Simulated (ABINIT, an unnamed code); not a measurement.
# Excitons of Ca2Pb (Fm-3m): kernels and approximations, part 2 of 3

Aim: the absorption spectrum of Ca2Pb (Fm-3m) with electron-hole interaction, and what each part of the kernel does.

ABINIT 10.8.3.22 (patched build) and the unnamed code; LDA and many-body steps on it, plane waves. Known limits of the many-body steps: not at the basis limit; exchange with frozen shells missing; mesh may overstate the screening; no spin-orbit coupling; coarse k mesh; bindings not settled in the k mesh.

So far. Step 4 (Self-energy, 2×2×2 mesh, 70 bands, screening to 98 eV): The gap on the mesh goes from 0.67 eV to 1.17 eV, a correction of +0.50 eV. Step 5 (Excitons): The lowest state lies at 1.181 eV, 0.043 eV under the direct gap.

## Step 6: Triplet (no exchange term)

Level of this step: Bethe-Salpeter equation on LDA with a scissors shift, plane waves, norm-conserving pseudopotentials (ABINIT).

run.abi

```
acell 3*1.0 Angstrom
rprim 
  0.000000000000 3.801573480000 3.801573480000
  3.801573480000 0.000000000000 3.801573480000
  3.801573480000 3.801573480000 0.000000000000
ntypat 2
znucl 20 82
natom 3
typat 1 1 2
xred 
  0.750000000000 0.750000000000 0.750000000000
  0.250000000000 0.250000000000 0.250000000000
  0.000000000000 0.000000000000 0.000000000000
pp_dirpath "pseudos"
pseudos "Ca.upf, Pb.upf"
ecut 30
ngkpt 2 2 2
nshiftk 1
shiftk 0 0 0
kptopt 1
chksymbreak 0
istwfk *1
occopt 1
irdwfk 1
optdriver 99
bs_calctype 1
mbpt_sciss 0.502 eV
bs_loband 15
nband 25
bs_exchange_term 0
bs_coulomb_term 11
bs_coupling 0
bs_algorithm 1
bs_freq_mesh 0 5 0.05 eV
zcut 0.15 eV
ecuteps 3.6
ecutwfn 15
inclvkb 2
irdscr 1
indata_prefix "in"
outdata_prefix "out"
tmpdata_prefix "tmp"
```

Launch:

```bash
abinit run.abi > log
```

Numbers of over 12 decimals in the logs are rounded to 6 here.

The program printed:

```text
.Version 10.8.3.22 of ABINIT. v10.8.2 released Aug 2026.

 Symmetries : space group Fm -3 m (#225); Bravais cF (face-center cubic)
[... echo of the input left out ...]
== DATASET  1 ==================================================================
-   mpi_nproc: 1, omp_nthreads: -1 (-1 if OMP is not activated)

--- !DatasetInfo
iteration_state: {dtset: 1, }
dimensions: {natom: 3, nkpt: 3, mband: 25, nsppol: 1, nspinor: 1, nspden: 1, mpw: 2085, }
cutoff_energies: {ecut:  15.0, pawecutdg:  -1.0, }
electrons: {nelect:   3.40000000E+01, charge:   0.00000000E+00, occopt:   1.00000000E+00, tsmear:   1.00000000E-02, }

 Exciton: Calculation of dielectric properties by solving the Bethe-Salpeter equation
 in frequency domain and reciprocal space on a transitions basis set.
 Based on a program developed by L. Reining, V. Olevano, F. Sottile,
 S. Albrecht, and G. Onida. Incorporated in ABINIT by M. Giantomassi.

.Using double precision arithmetic ; gwpc =  8

[... cell and pseudopotentials left out ...]
--------------------------------------------------------------------------------

 ==== K-mesh for the wavefunctions ====
 Number of points in the irreducible wedge :     3
[... list of points left out ...]
 Together with 48 symmetry operations and time-reversal symmetry
 yields     8 points in the full Brillouin Zone.

 ==== Q-mesh for the screening function ====
 Number of points in the irreducible wedge :     3
[... list of points left out ...]
 Together with 48 symmetry operations and time-reversal symmetry
 yields     8 points in the full Brillouin Zone.

 vcoul_init : cutoff-mode = AUXILIARY_FUNCTION
 q-points for optical limit:   1
     1)      0.000010    0.000020    0.000030
 setmesh: FFT mesh size selected  =    27x   27x   27
[...]
average of density, n =  0.045823
 r_s =    1.7336
 omega_plasma =   20.6490 [eV]

. Writing resonant excitonic Hamiltonian on file out_BSR; file size=   0.00 [Gb].
 Direct diagonalization of the resonant excitonic Hamiltonian, Matrix size= 192
. Using LAPACK sequential version.
 Excitonic eigenvalues in eV up to n=   32
   1.12383   1.12459   1.12476   1.15559   1.18763   1.18771   1.52325   1.52332
   1.53297   1.88800   1.89004   1.89272   1.89549   1.95629   1.95631   2.29574
   2.29578   2.33502   2.33762   2.33797   2.35175   2.49961   2.49976   2.51897
   2.54353   2.54568   2.55268   2.55582   2.55909   2.62368   2.64981   2.64985

 First excitonic eigenvalue=    1.12 [eV]
 Last  excitonic eigenvalue=    7.02 [eV]

 GW  direct gap       1.22  0.00 [eV]
 EXC direct gap       1.12  0.00 [eV]
 EXC binding energy   0.10  0.00 [eV]

 Excitonic eigenvalues up to the GW energy gap [eV]
  1 (  1.12  0.00)
  2 (  1.12  0.00)
  3 (  1.12  0.00)
  4 (  1.16  0.00)
  5 (  1.19  0.00)
  6 (  1.19  0.00)

 Macroscopic dielectric function:
 omega [eV] <KS_RPA_nlf>  <GW_RPA_nlf>  <BSE>
   0.0000  70.8162   0.0000  49.4349   0.0000  60.4916   0.0000
   0.0500  70.9725   1.0854  49.4806   0.2881  60.5702   0.5026
   0.1000  71.4461   2.2159  49.6186   0.5804  60.8075   1.0150
[...]
0.4000  82.3480  14.1753  52.5875   2.7139  66.0196   4.9860
   0.4500  85.8040  18.6246  53.5088   3.2010  67.6771   5.9732

 Writing KS-RPA macroscopic dielectric function without local fields to file: out_RPA_NLF_MDF
 Writing GW-RPA macroscopic dielectric function without local fields to file: out_GW_NLF_MDF
 Writing EXC Macroscopic dielectric function to file: out_EXC_MDF

== END DATASET(S) ==============================================================
================================================================================

 -outvars: echo values of variables after computation  --------
           etotal      0.0000000000E+00
            nband          25
             nkpt           3
          spgroup         225
 [... the other variables as echoed above ...]

 Calculation completed.
```

The lowest triplet lies at 1.124 eV; without spin-orbit coupling triplets are dark, so no spectrum is read.

## Step 7: Beyond Tamm-Dancoff

run.abi: that of step 6 with these lines changed.

```diff
@@ -29,5 +29,5 @@
 nband 25
-bs_exchange_term 0
+bs_exchange_term 1
 bs_coulomb_term 11
-bs_coupling 0
+bs_coupling 1
 bs_algorithm 1
```

Launch:

```bash
abinit run.abi > log
```

The program printed:

```text
.Version 10.8.3.22 of ABINIT. v10.8.2 released Aug 2026.

 Symmetries : space group Fm -3 m (#225); Bravais cF (face-center cubic)
[... echo of the input left out ...]
== DATASET  1 ==================================================================
-   mpi_nproc: 1, omp_nthreads: -1 (-1 if OMP is not activated)

--- !DatasetInfo
iteration_state: {dtset: 1, }
dimensions: {natom: 3, nkpt: 3, mband: 25, nsppol: 1, nspinor: 1, nspden: 1, mpw: 2085, }
cutoff_energies: {ecut:  15.0, pawecutdg:  -1.0, }
electrons: {nelect:   3.40000000E+01, charge:   0.00000000E+00, occopt:   1.00000000E+00, tsmear:   1.00000000E-02, }

 Exciton: Calculation of dielectric properties by solving the Bethe-Salpeter equation
 in frequency domain and reciprocal space on a transitions basis set.
 Based on a program developed by L. Reining, V. Olevano, F. Sottile,
 S. Albrecht, and G. Onida. Incorporated in ABINIT by M. Giantomassi.

.Using double precision arithmetic ; gwpc =  8

[... cell and pseudopotentials left out ...]
--------------------------------------------------------------------------------

 ==== K-mesh for the wavefunctions ====
 Number of points in the irreducible wedge :     3
[... list of points left out ...]
 Together with 48 symmetry operations and time-reversal symmetry
 yields     8 points in the full Brillouin Zone.

 ==== Q-mesh for the screening function ====
 Number of points in the irreducible wedge :     3
[... list of points left out ...]
 Together with 48 symmetry operations and time-reversal symmetry
 yields     8 points in the full Brillouin Zone.

 vcoul_init : cutoff-mode = AUXILIARY_FUNCTION
 q-points for optical limit:   1
     1)      0.000010    0.000020    0.000030
 setmesh: FFT mesh size selected  =    27x   27x   27
[...]
q = (  1.320237  0.000000  0.000000) [r.l.u.]
 q = (  0.000000  1.320237  0.000000) [r.l.u.]
 q = (  0.000000  0.000000  1.320237) [r.l.u.]
 q = ( -0.000000  1.143358  1.143358) [r.l.u.]
 q = (  1.143358  0.000000  1.143358) [r.l.u.]
 q = (  1.143358  1.143358  0.000000) [r.l.u.]
 Number of electrons calculated from density =   33.9784; Expected =   34.0000
 average of density, n =  0.045823
 r_s =    1.7336
 omega_plasma =   20.6490 [eV]

. Writing resonant excitonic Hamiltonian on file out_BSR; file size=   0.00 [Gb].
. Writing coupling excitonic Hamiltonian on file out_BSC; file size=   0.00 [Gb].
. Direct diagonalization of the full excitonic Hamiltonian, Matrix size= 384
. Using LAPACK sequential version to solve FHv = ev with H positive definite.
 First excitonic eigenvalue:    1.18 [eV].
 Last  excitonic eigenvalue:    7.05 [eV].

 GW  direct gap       1.22  0.00 [eV]
 EXC direct gap       1.18  0.00 [eV]
 EXC binding energy   0.04  0.00 [eV]

 Excitonic eigenvalues up to the GW energy gap [eV]
193 (  1.18  0.00)
194 (  1.20  0.00)
195 (  1.20  0.00)

 Macroscopic dielectric function:
 omega [eV] <KS_RPA_nlf>  <GW_RPA_nlf>  <BSE>
   0.0000  70.8162   0.0000  49.4349   0.0000  45.8699  -0.0000
   0.0500  70.9725   1.0854  49.4806   0.2881  45.9153   0.2857
   0.1000  71.4461   2.2159  49.6186   0.5804  46.0520   0.5757
[...]
0.4000  82.3480  14.1753  52.5875   2.7139  48.9979   2.6943
   0.4500  85.8040  18.6246  53.5088   3.2010  49.9129   3.1781

 Writing KS-RPA macroscopic dielectric function without local fields to file: out_RPA_NLF_MDF
 Writing GW-RPA macroscopic dielectric function without local fields to file: out_GW_NLF_MDF
 Writing EXC Macroscopic dielectric function to file: out_EXC_MDF

== END DATASET(S) ==============================================================
================================================================================

 -outvars: echo values of variables after computation  --------
           etotal      0.0000000000E+00
            nband          25
             nkpt           3
          spgroup         225
 [... the other variables as echoed above ...]

 Calculation completed.
```

Numbers from this step:

```
direct gap of the transition levels              : 1.224 eV
transitions in the window                        : 192
lowest state                                     : 1.18 eV
binding of the lowest state below the direct gap : 0.04407 eV
Coulomb term of one mesh cell                    : 0.07515 eV
```

The binding is 0.59 times the screened Coulomb term of one mesh cell (0.08 eV), so it is not shown settled.

The lowest state lies at 1.180 eV, 0.044 eV under the direct gap.

## Step 8: RPA with local fields (no direct term)

run.abi: that of step 7 with these lines changed.

```diff
@@ -28,8 +28,8 @@
 bs_loband 15
-nband 25
+nband 31
 bs_exchange_term 1
-bs_coulomb_term 11
-bs_coupling 1
-bs_algorithm 1
-bs_freq_mesh 0 5 0.05 eV
+bs_coulomb_term 0
+bs_coupling 0
+bs_algorithm 2
+bs_freq_mesh 0 7 0.05 eV
 zcut 0.15 eV
@@ -39,2 +39,4 @@
 irdscr 1
+bs_haydock_niter 300
+bs_haydock_tol -0.02 0
 indata_prefix "in"
```

Launch:

```bash
abinit run.abi > log
```

The program printed:

```text
.Version 10.8.3.22 of ABINIT. v10.8.2 released Aug 2026.

 Symmetries : space group Fm -3 m (#225); Bravais cF (face-center cubic)
[... echo of the input left out ...]
== DATASET  1 ==================================================================
-   mpi_nproc: 1, omp_nthreads: -1 (-1 if OMP is not activated)

--- !DatasetInfo
iteration_state: {dtset: 1, }
dimensions: {natom: 3, nkpt: 3, mband: 31, nsppol: 1, nspinor: 1, nspden: 1, mpw: 2085, }
cutoff_energies: {ecut:  15.0, pawecutdg:  -1.0, }
[...]
0.0500  72.0208   1.0860  50.4430   0.2885  43.9050   0.2068
   0.1000  72.4946   2.2170  50.5811   0.5812  44.0047   0.4163
[...]
0.4000  83.4017  14.1794  53.5540   2.7171  46.1291   1.9012
   0.4500  86.8591  18.6293  54.4764   3.2046  46.7803   2.2258

== END DATASET(S) ==============================================================
================================================================================

 -outvars: echo values of variables after computation  --------
           etotal      0.0000000000E+00
            nband          31
             nkpt           3
          spgroup         225
 [... the other variables as echoed above ...]

 Calculation completed.
```

This step gave:

| Property | Result |
| --- | --- |
| direct gap of the transition levels | 1.224 eV |
| transitions in the window | 336 |

## Step 9: Dielectric constant by perturbation theory

This step: unnamed code; DFT, LDA, linear response to an electric field, plane waves, PAW.

The response to a uniform field gives ε∞, a yardstick for the screening that GW builds on its mesh.

input.yaml

```yaml
crystal:
  lattice:
    - [0.0, 3.80157348, 3.80157348]
    - [3.80157348, 0.0, 3.80157348]
    - [3.80157348, 3.80157348, 0.0]
  atoms:
    - { symbol: Ca, position: [0.75, 0.75, 0.75] }
    - { symbol: Ca, position: [0.25, 0.25, 0.25] }
    - { symbol: Pb, position: [0.0, 0.0, 0.0] }
kpoints:
  mp_grid: { grid: [6, 6, 6] }
hamiltonian:
  xc: lda
scf:
  occupations: { method: fixed }
dielectric: {}
```

Launch:

```bash
dft run input.yaml --threads 1 --pin off --max-ram 1382MiB --backend cpu --events-out ev --progress --plain --runs-dir out
```

The program printed:

```text
Engine: dft, aarch64-unknown-linux-gnu
Pseudopotentials: kind: paw
Pseudopotential: Ca, paw, valence charge 10, recommended cutoff 420 eV (normal), Ca.paw
Pseudopotential: Pb, paw, valence charge 14, recommended cutoff 420 eV (normal), Pb.paw
Functional definition: SPW92
  exchange = slater_x
  correlation = pw_c
Crystal: 3 atoms, lattice volume = 109.880 Å³
[...]
site 1:
         1.68037   -0.00000    0.00000
        -0.00000    1.68037    0.00000
        -0.00000    0.00000    1.68037
    site 2:
        -3.36075    0.00000    0.00000
         0.00000   -3.36075   -0.00000
         0.00000    0.00000   -3.36075
  Z* charge neutrality: 6.097e-4 e pre-enforcement
  solved inside a basis spanned on kpoints, on 8×8×8 k-points transformed towards the longest dipole: ε∞ is read to err by 4.7e-2, Z* by 2.0e-2 e (field_mesh: kpoints solves on kpoints); Z* is corrected for what the basis lacks
[key lines of the parts left out:]
SCF converged after 7 iterations
Free energy (F): -15149.309612 eV
Fermi energy:    5.625736 eV
```

Elapsed: 66 s, on 1 thread; peak memory 0.59 GiB.

The field response gives a mean ε∞ of 13.21, which the model screening below takes as its input.

## Step 10: Model screening

This step: ABINIT 10.8.3.22 (patched build); Bethe-Salpeter equation on LDA with a scissors shift, plane waves, norm-conserving pseudopotentials.

run.abi: that of step 8 with these lines changed.

```diff
@@ -30,3 +30,3 @@
 bs_exchange_term 1
-bs_coulomb_term 0
+bs_coulomb_term 21
 bs_coupling 0
@@ -38,3 +38,4 @@
 inclvkb 2
-irdscr 1
+mdf_epsinf 13.21
+irdden 1
 bs_haydock_niter 300
```

Launch:

```bash
abinit run.abi > log
```

The program printed:

```text
.Version 10.8.3.22 of ABINIT. v10.8.2 released Aug 2026.

 Symmetries : space group Fm -3 m (#225); Bravais cF (face-center cubic)
[... echo of the input left out ...]
== DATASET  1 ==================================================================
-   mpi_nproc: 1, omp_nthreads: -1 (-1 if OMP is not activated)

--- !DatasetInfo
iteration_state: {dtset: 1, }
dimensions: {natom: 3, nkpt: 3, mband: 31, nsppol: 1, nspinor: 1, nspden: 1, mpw: 2085, }
cutoff_energies: {ecut:  15.0, pawecutdg:  -1.0, }
[...]
0.0500  72.0208   1.0860  50.4430   0.2885  55.9925   0.4372
   0.1000  72.4946   2.2170  50.5811   0.5812  56.1983   0.8833
[...]
0.4000  83.4017  14.1794  53.5540   2.7171  60.7319   4.3909
   0.4500  86.8591  18.6293  54.4764   3.2046  62.1788   5.2840

== END DATASET(S) ==============================================================
================================================================================

 -outvars: echo values of variables after computation  --------
           etotal      0.0000000000E+00
            nband          31
             nkpt           3
          spgroup         225
 [... the other variables as echoed above ...]

 Calculation completed.
```

Numbers from this step:

| Property | Result |
| --- | --- |
| direct gap of the transition levels | 1.224 eV |
| transitions in the window | 336 |
| Coulomb term of one mesh cell | 0.3232 eV |

The ε₂ has structure finer than the step of the table below, so its rows give means over 0.5 eV, whole bins alone (the curve runs from 0 to 6.95 eV). Peaks (eV: height): BSE 1.05: 78.8, 1.40: 99.3, 1.85: 55.7, 2.35: 60.0; no electron-hole interaction 1.25: 78.5, 1.60: 89.6, 2.05: 65.6, 2.60: 74.4; Kohn-Sham, no shift 0.75: 77.3, 1.10: 89.0, 1.55: 65.0, 2.10: 74.0.

Mean over the three Cartesian directions of q; broadening 0.15 eV; transition window only. Limits: finite bands, cutoff and mesh; exchange with frozen shells missing; no spin-orbit coupling; coarse k mesh; exciton not shown settled in the k mesh. The ε₂ by photon energy; means over each step:

```
photon energy (eV)   BSE  no electron-hole interaction  Kohn-Sham, no shift
               0.5  7.53                          4.17                 33.7
               1.0  55.3                          34.9                 70.3
               1.5  68.2                          71.1                 51.5
               2.0  41.5                          52.0                 51.8
               2.5  37.8                          52.0                 20.1
               3.0  13.7                          20.4                 6.90
               3.5  9.05                          7.04                 10.5
               4.0  11.1                          10.6                 7.22
               4.5  7.30                          7.31                 5.56
               5.0  7.00                          5.61                 5.09
               5.5  6.46                          5.13                 4.00
               6.0  2.84                          4.05                 2.77
               6.5  3.88                          2.79                 2.28
```

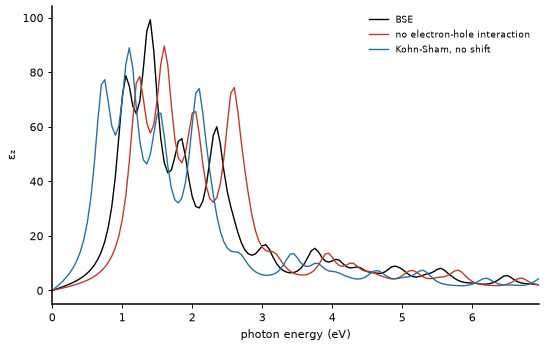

ε₂ against photon energy.

## Step 11: Empty states on the mesh, 4×4×4 mesh, 32 bands

This step: DFT, LDA, plane waves, norm-conserving pseudopotentials.

run.abi

```
acell 3*1.0 Angstrom
rprim 
  0.000000000000 3.801573480000 3.801573480000
  3.801573480000 0.000000000000 3.801573480000
  3.801573480000 3.801573480000 0.000000000000
ntypat 2
znucl 20 82
natom 3
typat 1 1 2
xred 
  0.750000000000 0.750000000000 0.750000000000
  0.250000000000 0.250000000000 0.250000000000
  0.000000000000 0.000000000000 0.000000000000
pp_dirpath "pseudos"
pseudos "Ca.upf, Pb.upf"
ecut 30
ngkpt 4 4 4
nshiftk 1
shiftk 0.11 0.21 0.31
kptopt 3
chksymbreak 0
iscf -2
irdden 1
istwfk *1
nband 32
nbdbuf 4
tolwfr 1e-09
nstep 60
prtvol 0
indata_prefix "in"
outdata_prefix "out"
tmpdata_prefix "tmp"
```

Launch:

```bash
abinit run.abi > log
```

The program printed:

```text
.Version 10.8.3.22 of ABINIT. v10.8.2 released Aug 2026.

 Symmetries : space group Fm -3 m (#225); Bravais cF (face-center cubic)
[... echo of the input left out ...]
== DATASET  1 ==================================================================
-   mpi_nproc: 1, omp_nthreads: -1 (-1 if OMP is not activated)

--- !DatasetInfo
iteration_state: {dtset: 1, }
dimensions: {natom: 3, nkpt: 64, mband: 32, nsppol: 1, nspinor: 1, nspden: 1, mpw: 5851, }
cutoff_energies: {ecut:  30.0, pawecutdg:  -1.0, }
[...]
0.11265    0.16181    0.18715    0.18737    0.27824    0.27972    0.28074    0.28900
   0.29216    0.29495    0.31502    0.31683    0.32324    0.32344    0.32513    0.41862
 prteigrs : prtvol=0 or 1, do not print more k-points.

== END DATASET(S) ==============================================================
================================================================================

 -outvars: echo values of variables after computation  --------
            nband          32
             nkpt          64
          spgroup         225
 [... the other variables as echoed above ...]

 Calculation completed.
```

Numbers from this step:

```
gap                                                           : 0.7401 eV
k of the valence top                                          : -0.4725, 0.0525, 0.0775
k of the conduction bottom                                    : 0.0275, -0.4475, -0.4225
least direct gap                                              : 0.8038 eV
k points computed                                             : 64
lowest point of the top converged band, above the valence top : 5.222 eV
```

On this mesh the gap is 0.740 eV.

(Continued in part 3 of 3.)

[Paths, hosts, dates, memory and timing lines, banners, echoed tables and standing remarks are left out of the program output.]

[Logs are printed without paths, hosts, clocks, repeated set-up lines and the standing remarks that a program may print on its own settings, such as how far it seeks lower states.]

[Runs of the session that timed out or met a known fault of the program may be left out.]

[Hosts, paths, dates, database ids (printed as entryN), source tags and the programs' standing remarks are cut or masked in the printed files.]

[G0W0 gaps are taken among the corrected bands and points alone; a level outside them can change the order at an edge.]

[Where the unnamed code stands beside ABINIT at settings called matched, ABINIT's density can come from a denser mesh and the files from another edition; pairs whose starting gaps differed by over 0.03 eV were left out, so agreement reads better than it is.]
